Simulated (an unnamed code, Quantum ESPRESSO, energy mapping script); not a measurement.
# MnPd: a spin model with pencil and paper

A handful of total energies of MnPd fix a spin model. One order is withheld as a test.

Method: PBE; plane waves, collinear spin, no spin–orbit coupling, in the unnamed code.

The experiments to compare with:

For MnPd, L1_0 (CuAu-I type) (bulk crystal), “Crystal and magnetic structure of antiferromagnetic Mn2PtPd” (2020, arxiv:2003.11569) quotes earlier work: ordering temperature (Neel temperature) 780 K [literature value quoted for comparison; sample details not given].

Most raw output is cut from this account.

In doubt: warnings of the run leave room for a lower electronic state (unnamed code), so energies may not be the lowest and differences between runs may mislead.

## Step 1: Set-up

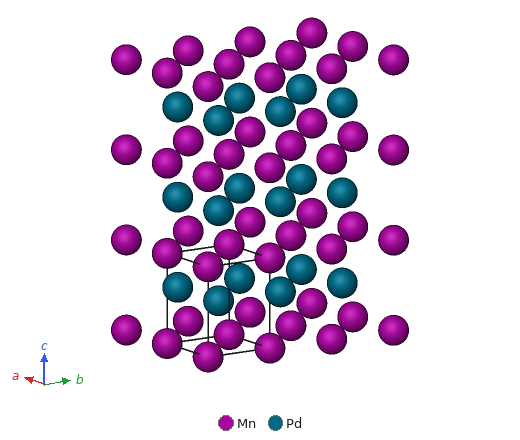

The cell as given, from a free direction (manganese purple, palladium blue). 2×3×3 cells are drawn. Some periodic images of atoms are drawn too.

Structure file:

```cif
data_structure
_symmetry_space_group_name_H-M 'P 1'
_symmetry_Int_Tables_number 1
_cell_length_a 2.8770
_cell_length_b 2.8770
_cell_length_c 3.5850
_cell_angle_alpha 90.000
_cell_angle_beta 90.000
_cell_angle_gamma 90.000
_cell_volume 29.67
loop_
_atom_site_label
_atom_site_type_symbol
_atom_site_fract_x
_atom_site_fract_y
_atom_site_fract_z
_atom_site_occupancy
Mn1 Mn 0.00000 0.00000 0.00000 1
Pd2 Pd 0.50000 0.50000 0.50000 1
```

## Step 2: Two of the runs

The parallel order and one order with opposed moments, in one cell and on one mesh:

Input file input.yaml:

```yaml
crystal:
  lattice:
    - [2.877, 0.0, 0.0]
    - [0.0, 2.877, 0.0]
    - [0.0, 0.0, 7.17]
  atoms:
    - { symbol: Mn, position: [0.0, 0.0, 0.0], spin: 3.5 }
    - { symbol: Mn, position: [0.0, 0.0, 0.5], spin: 3.5 }
    - { symbol: Pd, position: [0.5, 0.5, 0.25] }
    - { symbol: Pd, position: [0.5, 0.5, 0.75] }
magnetization:
  spin_polarized: true
kpoints:
  mp_grid: { grid: [13, 13, 5] }
hamiltonian:
  xc: pbe
scf:
  occupations: { method: fermi_dirac, width: 0.1 }
output:
  eigenvalues: true
```

Started as:

```
> dft run input.yaml --threads 8 --pin off --max-ram 14336MiB --backend cpu --events-out ev --progress --plain --runs-dir out
```

Wall time 3.9 s (8 threads of Arm Neoverse V2, shared host); peak memory 0.67 GiB; 27 s of CPU time.

input.yaml: that of step 2 with these lines changed.

```diff
@@ -7,3 +7,3 @@
     - { symbol: Mn, position: [0.0, 0.0, 0.0], spin: 3.5 }
-    - { symbol: Mn, position: [0.0, 0.0, 0.5], spin: 3.5 }
+    - { symbol: Mn, position: [0.0, 0.0, 0.5], spin: -3.5 }
     - { symbol: Pd, position: [0.5, 0.5, 0.25] }
```

Wall time 2.5 s (8 threads); peak memory 0.65 GiB; 17 s of CPU time.

At zero occupation width the energies are -21743.98498 and -21743.94476 eV for 2 Mn atoms, so ΔE = 1000 × (-21743.94476 − (-21743.98498)) / 2 = 20.11 meV a magnetic atom.

## Step 3: The orders used, and who is opposed

Each order is measured in this way from the parallel run of its own cell. n counts, for a mean magnetic atom, the neighbours of each shell whose moment is opposed.

| order | ΔE (meV) | n at 2.88 Å (of 4) | n at 3.58 Å (of 2) | n at 4.07 Å (of 4) |
| --- | --- | --- | --- | --- |
| compensated +− in cell A | ? | 4 | 2 | 0 |
| compensated +− in cell B | 20.11 | 0 | 2 | 0 |
| compensated +− in cell C | -128.67 | 2 | 0 | 4 |
| compensated +− in cell D | -276.92 | 4 | 0 | 0 |

Wanted: the couplings, and ΔE of the order “compensated +− in cell A”.

## Step 4: The equations

With E = −Σ J e·e over ordered pairs of unit vectors, an atom's energy is −Σ J (z − 2n), since each opposed neighbour turns +1 into −1. Against the parallel order, ΔE = 2 Σ n J:

- 4 J₂ = 20.11
- 4 J₁ + 8 J₃ = -128.67
- 8 J₁ = -276.92

Cramer's rule: the determinant of the left side is D = 256.0; with the column of each J replaced by the energies it is D₁ = -8861, D₂ = 1287 and D₃ = 313.3. So J₁ = -34.6 meV, J₂ = 5.03 meV and J₃ = 1.22 meV.

## Step 5: The order left out

ΔE = 8 × (-34.6) + 4 × (5.03) = -256.81 meV.

## Step 6: Mean-field temperature

In the lowest order (compensated +− in cell D) a spin feels the field h = 2 J₀ m with J₀ = Σ J (z − 2n) = (-34.6) × (-4) + (5.03) × (2) + (1.22) × (4) = 153.4 meV. For classical unit spins m ≈ h/3k_BT near the transition, so k_BT = 2 J₀/3 and T = 2 × 153.4 / (3 × 0.08617) = 1187 K.

## Step 7: What came out

```
J₁, Mn–Mn at 2.88 Å                 : -34.6 meV
J₂, Mn–Mn at 3.58 Å                 : 5.03 meV
J₃, Mn–Mn at 4.07 Å                 : 1.22 meV
ΔE predicted for the withheld order : -257 meV
ΔE of the withheld run              : -178 meV
mean-field temperature by hand      : 1187 K
```

What this shows: The hand solution predicts -256.81 meV and the withheld run gave -177.95 meV, a miss of 78.86 meV on a scale of 277 meV. Farther shells, terms beyond the Heisenberg form or the mesh can cause that. A least-squares fit to all 4 orders gives -31.3, 11.6 and -0.419 meV. The least-squares couplings give 1136 K in mean field and 741 K by Monte Carlo, which keeps the fluctuations. Classical unit spins leave out the factor (S+1)/S, and mean field runs high for given couplings; the two errors pull opposite ways. Every order is gapless on its mesh at this level, so a short model of fixed moments is a rougher picture than for an insulator. This set was picked because its moments stay put and its equations are well conditioned; many sets are less well behaved. Shells left out of the hand model add to these values wherever the orders used reverse them, so each J is partly a sum. The orders cannot split some shells at all: the value at 2.88 Å holds J(2.88) + 2 J(6.43), the value at 3.58 Å holds J(3.58) + 4 J(5.42) + 4 J(6.78) and the value at 4.07 Å holds J(4.07) + 2 J(5.42). A fit with one more shell, at 4.60 Å, gives -30, 15, 1.2 and -2.5 meV and 1339 K in mean field.

Calculation against experiment:

```
                                  quantity  measured  mean field, by hand  Monte Carlo, fitted couplings
ordering temperature (classical spins) (K)       780       1187 (+52.2 %)                   741 (-4.9 %)
```

Measured values from arxiv:2003.11569 (2020).

Verdict: For the ordering temperature, of the levels listed nearest comes Monte Carlo, fitted couplings (-4.9 %) and farthest mean field, by hand (+52.2 %). No cell relaxation is part of this session.

[Logs and program files are shortened in this print: banners, set-up blocks, solver, clock and traceback lines can be left out without a mark of their own.]

[Logs are printed without paths, hosts, clocks, repeated set-up lines and the standing remarks that a program may print on its own settings, such as how far it seeks lower states.]

[Hosts, paths, dates, database ids (printed as entryN), source tags and the programs' standing remarks are cut or masked in the printed files.]

[Where a cell is said to come from a database of computed structures, the database is the Materials Project.]

[This study's Quantum ESPRESSO runs used version 7.5.]
